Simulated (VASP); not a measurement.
# Structure of FeGe

FeGe, hexagonal, space group P6/mmm (No. 191), with a = 5.102 Å and c = 4.227 Å. This is the relaxed structure, by PBEsol+U in VASP.

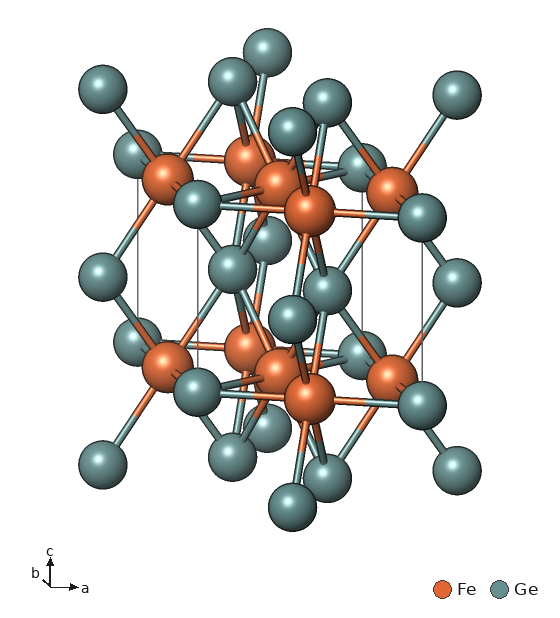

Atoms beyond the cell are drawn where they complete the neighbours of those inside.

Each Fe has six Ge neighbours, 2.55–2.58 Å away. Each Ge is bound to six Fe. The bonds link all atoms into one three-dimensional net.

The conventional cell holds 3 formula units in 95.3 Å³, which makes a density of 6.72 g/cm³.

The run (VASP, cell relaxation, PBEsol+U, spin-polarised, FeGe, 6 atoms, k-mesh 8×8×10, cutoff 450 eV) took 4.2 min on 4 MPI ranks of Intel Xeon 6975P-C (Granite Rapids), shared host.
